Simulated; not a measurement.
# Charge state 0 of H_S in MgSc2S4 (Fd-3m), part 2 of 2

Wanted: the geometry of H_S at charge 0 in MgSc2S4 (Fd-3m), and the states that it brings. We take a cell of 56 host atoms with 1 S taken out and 1 H put in.

Plane-wave PAW DFT, PBEsol; relaxation and single points of a defect supercell.

So far: The structure; Relaxing the atoms, PBEsol.

### Step 3. Single point

Level of this step: plane-wave PAW DFT, PBEsol; single point of a neutral defect supercell on the structure relaxed with PBEsol.

Defect states can disperse in a cell of this size, so the energy is taken again at a 2×2×2 shifted mesh, on the relaxed structure. This run also reports how far each state near the gap is spread, and the spin density at the nuclei.

The sampling is now a 2×2×2 shifted mesh.

File q0_M1.point/input.yaml:

```yaml
crystal:
  checkpoint: "../q0_M1.relax.run"
  host: checkpoint
basis:
  ecutwfc: 420
  xc_grid: 2
hamiltonian:
  xc: pbesol
kpoints:
  mp_grid: { grid: [2, 2, 2], shift: [0.5, 0.5, 0.5] }
magnetization:
  spin_polarized: true
  initial_magnetization: 1
  spin_locking: { lock_magnetization: hard }
scf:
  occupations: { method: fermi_dirac, width: 0.01 }
  max_iter: 60
output:
  forces: true
  eigenvalues: true
  charged_corrections:
    epsilon: 6.61
    static_epsilon: 15.67
    defect_position: [0.383083, 0.616917, 0.616917]
  eigenstates: { localisation: true }
  populations: true
  efg: {}
  band_densities: [{ bands: [v1, v1] }, { bands: [c1, c1] }]
  write_density: true
  write_potential: true
  volumetric_format: npy
checkpoint:
  read: "../q0_M1.relax.run"
  write: "../q0_M1.point.run"
  compress: false
  write_wavefunctions: false
  write_every: 100000
```

Launch:

```bash
dft run input.yaml --threads 4 --pin off --max-ram 7536MiB --backend cpu --events-out ev --progress --plain --runs-dir out
```

Numbers of over 12 decimals in the logs are rounded to 6 here.

What it wrote:

```text
[...]
crystal.checkpoint: the structure is that of <dir>, a `relax` run, at its step 10: its result, under pbesol at a charge of 0 e; 56 atoms read, 0 with a starting moment; crystal.structure_sha256 for this input is
[...]
Crystal: 56 atoms, lattice volume = 1184.527 Å³
Basis set: ecut = 420 eV, 23031 PW (Γ), exchange–correlation on 144×144×144 points (8 copies of the dense FFT grid, shifted against one another)
Bands: 278, of which v1, the nominal top of the filled ones, is band 222 counted from 1 (221 counted from 0)
Symmetry: 1 space group operations
[...]
k-points: 4 of 8 (time reversal used)
[...]
Starting moments: Σ|m| = 1 μB on 56 of 56 sites; this step starts from the density that it was given
[...]
SCF iter   8: F=-76624.478693 eV  HF=-76624.478693 eV  |F-HF|=9.49e-9  |Δ(HF+E_count)|=   1.44e-8  Δρ=5.54e-7 (↑5.54e-7 ↓3.95e-7)  dr2=2.09e-8  dr2_m=2.51e-10  M=1.000 μB ∫|m|=1.076 μB  ethr=1.81e-11  ⟨swp⟩=7.0  Hψ=11046  notcnv=0
SCF 1 converged in 8 iterations: F = -76624.478693 eV  dr2 = 2.09e-8
[...]
SCF converged after 8 iterations
Stability checked in part: among states of this total moment the steps that led to this state did not find it unstable. No probe was made; neither looks for a lower state of another moment (fixed_total_moment; see scf.lower_state_search)
Magnetization: 1.0000 μB (222.0000 up, 221.0000 down)
Absolute magnetization: 1.0766 μB (∫|ρ↑−ρ↓|, with the PAW one-centre terms)
[...]
Per-site moments (μB) at R_I (Å): [(0.00664694, 1.004606), (0.00738324, 0.997684), (0.00733787, 0.998426), [... 53 left out ...]
Free energy (F): -76624.478693 eV
[...]
Internal energy: -76624.477925 eV  (E = F + TS)
E sigma→0 (E₀):  -76624.478309 eV
Entropy (-TS):   -0.000768 eV (-0.014 meV/atom)
Fermi energy:    7.625638 (↑ 7.663180, ↓ 6.622251) eV
[...]
--- Forces (eV/Å), atoms counted from 1 ---
  atom   1  Mg     0.00568936    -0.00092402    -0.00102092
  atom   2  Mg     0.01203829     0.00147492     0.00080304
  [... 3 atoms left out ...]
  atom   6  Mg     0.00344429     0.00133397    -0.00032792
  [... 5 atoms left out ...]
  atom  12  Sc    -0.01899710    -0.00213900     0.00574532
  atom  13  Sc     0.04218814     0.02580823     0.00609157
  [... 4 atoms left out ...]
  atom  18  Sc     0.04165503     0.00758496     0.02163133
  [... 7 atoms left out ...]
  atom  26  H      0.00906696    -0.01067247    -0.01014365
  [... 2 atoms left out ...]
  atom  29  S     -0.01219092    -0.02356286    -0.00335024
  atom  30  S     -0.00925930    -0.00052181    -0.02704732
  [... 9 atoms left out ...]
  atom  40  S      0.00618935     0.01265657    -0.00807438
  atom  41  S     -0.00211901    -0.00892334    -0.00673631
  [... 13 atoms left out ...]
  atom  55  S      0.00603699    -0.00944562     0.01551401
  [... 1 atom left out ...]
  max |Σ_I F_I| component: 1.45e-5 eV/Å
--- PAW observables at the nuclei: V_zz in 10²¹ V/m², potentials from the cell's mean, atoms counted from 1 ---
  [... 10 lines on atoms farther from the defect left out ...]
  atom   6  Mg V_zz =    -0.287661   η = 0.0339   by run symmetry: allowed
            electrostatic potential = -1099.922366 V   contact ρ = 7763.272800 e/Å³   contact ρ_s (e/Å³): all electrons +0.273964, valence +0.271257
  [... 10 lines on atoms farther from the defect left out ...]
  atom  12  Sc V_zz =    +4.322579   η = 0.0048   by run symmetry: allowed
[...]
atom  13  Sc V_zz =    +4.311366   η = 0.0118   by run symmetry: allowed
[...]
atom  18  Sc V_zz =    +4.310715   η = 0.0126   by run symmetry: allowed
[...]
atom  26  H  V_zz =    +0.235748   η = 0.0084   by run symmetry: allowed
[...]
atom  29  S  V_zz =    +1.641635   η = 0.8016   by run symmetry: allowed
[...]
atom  30  S  V_zz =    +1.641433   η = 0.8062   by run symmetry: allowed
[...]
atom  40  S  V_zz =    +2.182074   η = 0.1476   by run symmetry: allowed
[...]
atom  41  S  V_zz =    +2.170442   η = 0.1758   by run symmetry: allowed
[...]
atom  55  S  V_zz =    +2.182823   η = 0.1391   by run symmetry: allowed
[...]
--- Band table (eV; the first three rows and the last of 8) ---
[...]
[... further k-points left out ...]
--- Löwdin populations: 56 sites ---
  site symbol       q [e]    m [muB]
     0     Mg      8.5675     0.0144
     1     Mg      8.5728     0.0169
  [... 3 atoms left out ...]
     5     Mg      8.5935     0.0146
  [... 5 atoms left out ...]
    11     Sc     10.1902     0.0623
    12     Sc     10.1921     0.0624
  [... 4 atoms left out ...]
    17     Sc     10.1922     0.0623
  [... 7 atoms left out ...]
    25      H      1.4848    -0.0004
  [... 2 atoms left out ...]
    28      S      6.7104    -0.0007
    29      S      6.7104    -0.0007
  [... 9 atoms left out ...]
    39      S      6.7055    -0.0001
    40      S      6.7061    -0.0001
  [... 13 atoms left out ...]
    54      S      6.7056    -0.0001
  [... 1 atom left out ...]
  spilling = 0.005030 (of n_electrons = 443.000000)
--- Band densities, each state counted as filled ---
  window                                       electrons  max residual (eV)  cut levels
  bands: [v1, v1]                    1.000000 + 1.000000             1.9e-4           0
  bands: [c1, c1]                    1.000000 + 1.000000             1.9e-4           0
```

The job ended after 3.5 min (4 threads of Arm Neoverse V2, shared host; peak memory 6.1 GiB).

Under PBEsol at a 2×2×2 shifted mesh the largest force component on this structure is 0.04 eV/Å.

States next to the filling edge at the first k-point, on the run's own zero (eigenstates.tsv). The participation number counts the atoms that a state is spread over, of 56; bands count from 0.

```csv
spin,band,energy (eV),occupation,participation,largest share on,share
down,215,5.095,1.00,31.7,S54,0.07
down,216,5.248,1.00,34.4,S35,0.05
down,217,5.313,1.00,26.1,S31,0.09
down,218,5.361,1.00,29.7,S29,0.07
down,219,5.599,1.00,32.2,S42,0.06
down,220,5.602,1.00,30.9,S32,0.06
down,221,7.680,0.00,36.7,Sc12,0.05
down,222,7.742,0.00,28.6,Sc17,0.07
down,223,7.761,0.00,29.0,Sc16,0.06
down,224,7.926,0.00,28.9,Sc16,0.06
down,225,7.959,0.00,31.1,Sc23,0.06
up,216,5.243,1.00,34.4,S35,0.05
up,217,5.309,1.00,26.0,S31,0.09
up,218,5.356,1.00,29.7,S29,0.07
up,219,5.595,1.00,32.2,S42,0.06
up,220,5.598,1.00,30.9,S32,0.06
up,221,7.615,0.99,36.6,Sc9,0.05
up,222,7.713,0.01,27.5,Sc17,0.07
up,223,7.736,0.00,28.9,Sc16,0.06
up,224,7.884,0.00,28.0,Sc16,0.07
up,225,7.916,0.00,31.2,Sc22,0.05
up,226,7.930,0.00,30.2,Sc14,0.06
```

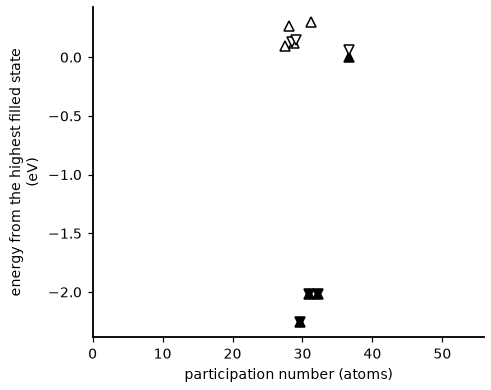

States next to the filling edge at the first k-point: energy against spread. Filled marks are occupied, open marks empty; triangles up and down are the spins.

Under PBEsol at the first k-point of a 2×2×2 shifted mesh, the highest filled state is spin up, spread over 37 of 56 atoms, and the lowest empty one, 0.07 eV above it, is spin down, spread over 37 of 56 atoms.

Löwdin populations of the atoms near the centre, and their excess over far atoms of the same element, which can also hold differences between inequivalent host sites (the log counts sites from 0):

```csv
atom,distance from the centre (Å),electrons,excess
H26,0.03,1.485,-
Mg6,2.11,8.594,0.023
Sc12,2.67,10.190,0.006
Sc18,2.67,10.192,0.008
Sc13,2.67,10.192,0.008
S40,3.41,6.706,0.002
S55,3.41,6.706,0.002
S41,3.42,6.706,0.003
```

The atoms' spheres hold 0.53 of the 1 μB, none over 0.04 μB.

Isotropic hyperfine couplings from the contact spin densities (Fermi contact term with core polarisation, no dipolar part), the largest:

| atom | isotope | distance from the centre (Å) | contact spin density (e/Å³) | A (MHz) |
| --- | --- | --- | --- | --- |
| Mg2 | 25Mg | 4.43 | 0.348 | -14.1 |
| Mg3 | 25Mg | 4.42 | 0.344 | -14.0 |
| Mg4 | 25Mg | 4.42 | 0.344 | -14.0 |
| Mg7 | 25Mg | 5.63 | 0.334 | -13.6 |
| Mg5 | 25Mg | 5.64 | 0.334 | -13.6 |
| Mg8 | 25Mg | 5.63 | 0.334 | -13.6 |
| Mg1 | 25Mg | 7.03 | 0.302 | -12.2 |
| Mg6 | 25Mg | 2.11 | 0.274 | -11.1 |
| Sc23 | 45Sc | 4.39 | 0.0334 | 5.4 |
| Sc24 | 45Sc | 4.64 | 0.0262 | 4.2 |

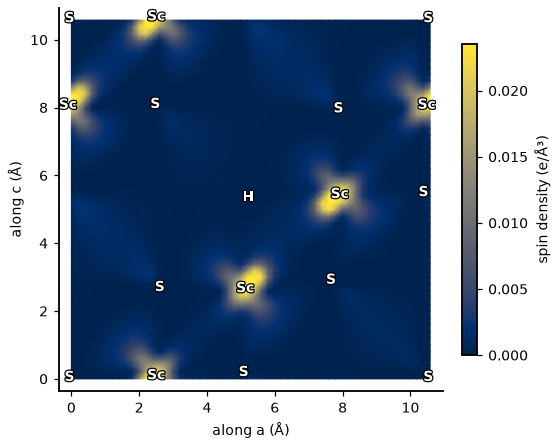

Spin density in the ac plane at fractional y = 0.617, through the centre, with atoms of Sc and H and S within 0.45 Å of it.

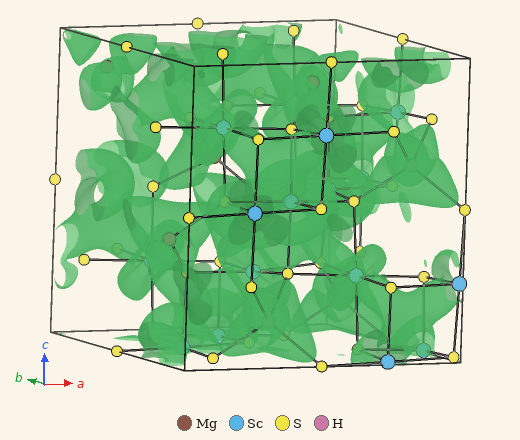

Surface of spin density = 0.0012 e/Å³, which holds about 70 % of the integral of its size. Bonds to atoms that aren't drawn are left out.

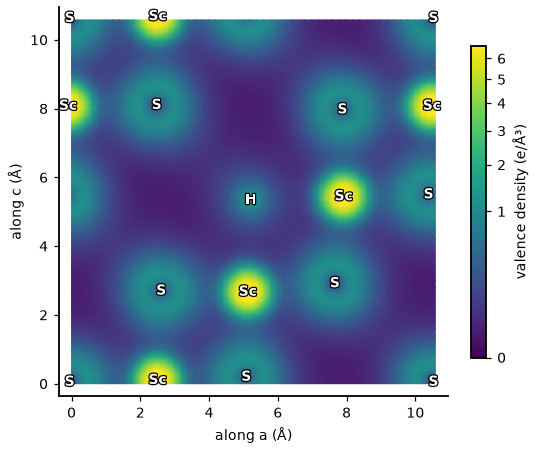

Valence density in the ac plane at fractional y = 0.617, through the centre, with atoms of Sc and H and S within 0.45 Å of it. It is the smooth field of the valence electrons, not physical close to the nuclei. The colour scale is stretched toward low values.

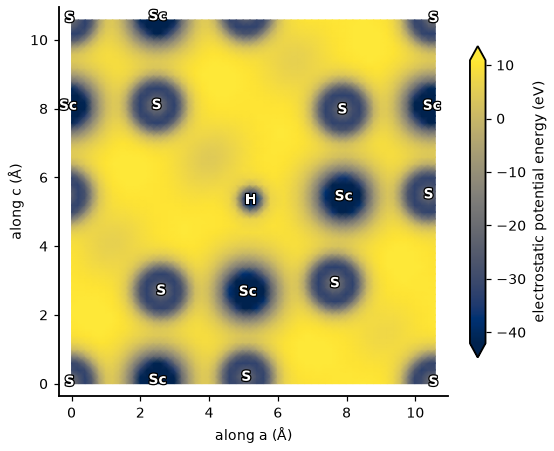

Electrostatic potential energy in the ac plane at fractional y = 0.617, through the centre, with atoms of Sc and H and S within 0.45 Å of it. With pseudopotentials it is smooth inside the atoms' cores, unlike the true potential.

### Step 4. A twin run

The first relaxation is repeated from undisplaced atoms, with a change in its input.

File q0_M1.try0/input.yaml:

```yaml
crystal:
  lattice:
    - [10.58071308, 0.0, 0.0]
    - [0.0, 10.58071308, 0.0]
    - [0.0, 0.0, 10.58071308]
  atoms:
    - { symbol: Mg, position: [0.0, 0.0, 0.0] }
    - { symbol: Mg, position: [0.0, 0.5, 0.5] }
[... 3 atom lines left out ...]
    - { symbol: Mg, position: [0.25, 0.75, 0.75] }
[... 5 atom lines left out ...]
    - { symbol: Sc, position: [0.625, 0.625, 0.625] }
    - { symbol: Sc, position: [0.375, 0.375, 0.625] }
[... 4 atom lines left out ...]
    - { symbol: Sc, position: [0.375, 0.625, 0.375] }
[... 7 atom lines left out ...]
    - { symbol: S, position: [0.38308278, 0.61691722, 0.61691722] }
[... 2 atom lines left out ...]
    - { symbol: S, position: [0.36691722, 0.36691722, 0.86691722] }
[... 10 atom lines left out ...]
    - { symbol: S, position: [0.61691722, 0.61691722, 0.38308278] }
    - { symbol: S, position: [0.38308278, 0.38308278, 0.38308278] }
[... 6 atom lines left out ...]
    - { symbol: S, position: [0.63308278, 0.86691722, 0.63308278] }
[... 1 atom line left out ...]
    - { symbol: S, position: [0.13308278, 0.63308278, 0.36691722] }
[... 1 atom line left out ...]
    - { symbol: S, position: [0.63308278, 0.63308278, 0.86691722] }
[... 2 atom lines left out ...]
    - { symbol: S, position: [0.61691722, 0.38308278, 0.61691722] }
    - { symbol: S, position: [0.61691722, 0.88308278, 0.11691722] }
  supercell: [1, 1, 1]
  defects: [{ substitution: { at: 25, symbol: H } }]
basis:
  ecutwfc: 420
  xc_grid: 2
hamiltonian:
  xc: pbesol
kpoints:
  mp_grid: { grid: [1, 1, 1], shift: [0.25, 0.25, 0.25] }
magnetization:
  spin_polarized: true
  initial_magnetization: 1
  spin_locking: { lock_magnetization: hard }
scf:
  occupations: { method: fermi_dirac, width: 0.01 }
  max_iter: 60
output:
  forces: true
  charged_corrections:
    epsilon: 6.61
    static_epsilon: 15.67
    defect_position: [0.383083, 0.616917, 0.616917]
relax:
  f_tol: 0.02
  max_steps: 40
  escape_saddle: false
```

What it wrote:

```text
[...]
Crystal: 56 atoms, lattice volume = 1184.527 Å³
Basis set: ecut = 420 eV, 23031 PW (Γ), exchange–correlation on 144×144×144 points (8 copies of the dense FFT grid, shifted against one another)
Bands: 278, of which v1, the nominal top of the filled ones, is band 222 counted from 1 (221 counted from 0)
Symmetry: 2 space group operations
k-points: 1
[...]
Starting moments: Σ|m| = 1 μB on 56 of 56 sites
[...]
SCF iter   1: F=—  HF=-76599.100491 eV  |F-HF|=—  |Δ(HF+E_count)|=         —  Δρ=1.96e-2 (↑1.96e-2 ↓1.95e-2)  dr2=4.49e1  dr2_m=1.88e-2  M=1.000 μB ∫|m|=1.008 μB  β_m=0.30  ethr=3.10e-3  ⟨swp⟩=5.0  Hψ=2006  notcnv=0  defer=18
[...]
SCF iter  10: F=-76624.251254 eV  HF=-76624.251255 eV  |F-HF|=6.42e-7  |Δ(HF+E_count)|=   2.22e-6  Δρ=3.50e-6 (↑3.50e-6 ↓2.17e-6)  dr2=9.39e-7  dr2_m=1.13e-8  M=1.000 μB ∫|m|=1.093 μB  ethr=9.63e-10  ⟨swp⟩=2.0  Hψ=1640  notcnv=0
SCF 1 converged in 10 iterations: F = -76624.251254 eV  dr2 = 9.39e-7
[...]
relax step   1: F+E_penalty+E_count = -76624.25125413 eV  Δ(F+E_penalty+E_count) = +0.000e0 eV  max|allowed force component| = 3.595e-1 eV/Å  Δτ_max = 0.0000 Å  (10 SCF iters, dr2 threshold 1.00e-5 eV, accepted)
[...]
relax step   2: F+E_penalty+E_count = -76624.41093624 eV  Δ(F+E_penalty+E_count) = -1.597e-1 eV  max|allowed force component| = 7.729e-2 eV/Å  Δτ_max = 0.1960 Å  (8 SCF iters, dr2 threshold 8.08e-6 eV, accepted)
[...]
relax step   5: F+E_penalty+E_count = -76624.43884154 eV  Δ(F+E_penalty+E_count) = -8.253e-3 eV  max|allowed force component| = 1.225e-1 eV/Å  Δτ_max = 0.1979 Å  (8 SCF iters, dr2 threshold 5.56e-6 eV, accepted)
[...]
relax step   9: F+E_penalty+E_count = -76624.46123316 eV  Δ(F+E_penalty+E_count) = -3.861e-4 eV  max|allowed force component| = 7.912e-3 eV/Å  Δτ_max = 0.0071 Å  (7 SCF iters, accepted)
NSCF: frozen V_eff on 1 k-points
[...]
SCF converged after 7 iterations
[...]
Magnetization: 1.0000 μB (222.0000 up, 221.0000 down)
Absolute magnetization: 1.0913 μB (∫|ρ↑−ρ↓|, with the PAW one-centre terms)
[...]
Per-site moments (μB) at R_I (Å): [(0.00668739, 1.004676), (0.00753182, 0.997869), (0.00737654, 0.998536), [... 53 left out ...]
Free energy (F): -76624.461233 eV
[...]
Internal energy: -76624.460188 eV  (E = F + TS)
E sigma→0 (E₀):  -76624.460711 eV
Entropy (-TS):   -0.001045 eV (-0.019 meV/atom)
Fermi energy:    7.647882 (↑ 7.661212, ↓ 6.646302) eV
[...]
--- Forces (eV/Å), atoms counted from 1 ---
  atom   1  Mg     0.00071244     0.00058273     0.00058273
  atom   2  Mg     0.00071821    -0.00223402    -0.00223402
  [... 3 atoms left out ...]
  atom   6  Mg    -0.00242015     0.00170725     0.00170725
  [... 5 atoms left out ...]
  atom  12  Sc     0.00600227    -0.00046162    -0.00046162
  atom  13  Sc    -0.00791140    -0.00585456    -0.00451407
  [... 4 atoms left out ...]
  atom  18  Sc    -0.00791140    -0.00451407    -0.00585456
  [... 7 atoms left out ...]
  atom  26  H      0.00270245    -0.00225315    -0.00225315
  [... 13 atoms left out ...]
  atom  40  S      0.00353636     0.00202805     0.00207166
  atom  41  S      0.00128224     0.00069393     0.00069393
  [... 3 atoms left out ...]
  atom  45  S      0.00299621     0.00075236     0.00259420
  [... 4 atoms left out ...]
  atom  50  S      0.00299621     0.00259420     0.00075236
  [... 4 atoms left out ...]
  atom  55  S      0.00353636     0.00207166     0.00202805
  [... 1 atom left out ...]
  max |Σ_I F_I| component: 1.73e-5 eV/Å
--- Band table (eV) ---
[...]
--- Relaxed structure (9 steps of the walk, 9 accepted, 0 SCFs on fresh bases) ---
  F+E_penalty+E_count = -76624.46123316 eV   max|allowed force component| = 7.912e-3 eV/Å
  atoms:
    - { symbol: Mg, position: [-3.097931120881917e-5, 0.000134, 0.000134] }
    - { symbol: Mg, position: [0.000188, 0.497954, 0.497954] }
[...]
- { symbol: Mg, position: [0.268104, 0.731627, 0.731627] }
[...]
- { symbol: Sc, position: [0.635071, 0.627394, 0.627394] }
    - { symbol: Sc, position: [0.371978, 0.365007, 0.627410] }
[...]
- { symbol: Sc, position: [0.371978, 0.627410, 0.365007] }
[...]
- { symbol: H, position: [0.381379, 0.617983, 0.617983] }
    [... 13 atoms left out ...]
    - { symbol: S, position: [0.611526, 0.619926, 0.388209] }
    - { symbol: S, position: [0.379659, 0.388142, 0.388142] }
    [... 3 atoms left out ...]
    - { symbol: S, position: [0.134061, 0.367972, 0.632880] }
    [... 4 atoms left out ...]
    - { symbol: S, position: [0.134061, 0.632880, 0.367972] }
    [... 4 atoms left out ...]
    - { symbol: S, position: [0.611526, 0.388209, 0.619926] }
    [... 1 atom left out ...]
```

Elapsed: 5.1 min, on 4 threads; peak memory 3.2 GiB; 20 min of CPU time.

The change under test: symmetric start. Keys that steer the run, such as step limits, occupations and the start, can differ too, as the input shows.

The steps of the relaxation:

| step | energy less that of the first step (eV) | largest force component (eV/Å) |
| --- | --- | --- |
| 1 | 0.0000 | 0.3595 |
| 2 | -0.1597 | 0.0773 |
| 3 | -0.1700 | 0.0747 |
| 4 | -0.1793 | 0.0771 |
| 5 | -0.1876 | 0.1225 |
| 6 | -0.1984 | 0.0681 |
| 7 | -0.2028 | 0.0958 |
| 8 | -0.2096 | 0.0260 |
| 9 | -0.2100 | 0.0079 |

The run keeps the 2 symmetry operations that it works with, so distortions that break them were not tested.

The atoms that moved most (Å):

| atom | dx | dy | dz | length |
| --- | --- | --- | --- | --- |
| Mg6 | 0.192 | -0.194 | -0.194 | 0.335 |
| Sc13 | -0.032 | -0.106 | 0.026 | 0.113 |
| Sc18 | -0.032 | 0.026 | -0.106 | 0.113 |
| Sc12 | 0.107 | 0.025 | 0.025 | 0.112 |
| S55 | -0.057 | 0.054 | 0.032 | 0.085 |
| S40 | -0.057 | 0.032 | 0.054 | 0.085 |
| S41 | -0.036 | 0.054 | 0.054 | 0.084 |
| S42 | -0.024 | -0.051 | -0.051 | 0.076 |

With the change (symmetric start) the relaxation ends 0.000 eV below the first, level with it.

From the caveats of place-levels on the PBEsol run of this state at a 2×2×2 shifted mesh, each cut to its opening words:

- charge 0 (1 μB): a band-filling correction moves a carrier to the host's band edge, which changes its energy by -0.263 eV
- charge 0 (1 μB): its displacements don't fall off away from the defect: farther atoms stand 0.01 Å off the host's places

The relaxation ends 3.7 meV an atom lower, with a largest force component of 0.0079 eV/Å.

### Step 5. Outcome

```yaml
charge: 0
total_moment: 1.00 μB, locked in the input
energy_gained_in_the_first_finished_relaxation_of_this_state_as_set_up: 0.73 eV, from the randomly displaced start
largest_displacement_from_the_ideal_sites: 0.34 Å
neighbours_of_h26: Mg 2.07, Sc 2.68, Sc 2.69, Sc 2.69, S 3.44, S 3.44, S 3.44 Å
move_of_h26_off_its_site: 0.03 Å
highest_filled_state_at_the_first_k_point: spin up, spread over 37 of 56 atoms
lowest_empty_state_at_the_first_k_point: 0.07 eV above it, spin down, spread over 37 of 56 atoms
```

At charge 0 the cell relaxes by 0.73 eV from its start (a figure that depends in part on that start) in its first finished relaxation; after the last one (PBEsol) atoms stand up to 0.34 Å from the ideal sites; at the first k-point the highest filled state is spread over 37 of 56 atoms and the lowest empty one lies 0.07 eV above it. place-levels (PBEsol) holds charge 0 at 1 μB, and puts (+1/0) at 1.47 eV (with band filling) (no change of the lowest state) and (0/−1) at 1.46 eV (with band filling) (no change of the lowest state) above the valence top, with a gap of 1.46 eV. The energy fell by 0.732 eV from the randomly displaced start; against the sites as typed, Mg6 ends farthest off, by 0.34 Å, once the mean shift is taken out. Under PBEsol at a 2×2×2 shifted mesh, the place-levels run that reads this state adds a band-filling term of -0.26 eV, which it does where it finds carriers beyond a band edge of the host. Under PBEsol the spin or a carrier reads as spread out; as far as it is, those hyperfine couplings shrink as the cell grows and aren't those of a centre alone. With the change (symmetric start) the relaxation ends 0.000 eV below the first, level with it. What this leaves open: PBEsol makes the gap too small and tends to spread out bound carriers.

[Logs are printed without paths, hosts, clocks, repeated set-up lines and the standing remarks that a program may print on its own settings, such as how far it seeks lower states.]

[Hosts, paths, dates, database ids (printed as entryN), source tags and the programs' standing remarks are cut or masked in the printed files.]

[A defect's name tells the site on which it was built; relaxed atoms can leave that site.]

[For some hosts the program warned that the k-mesh of the response run may be too coarse for force constants and the static dielectric constant; such warnings are not shown here.]
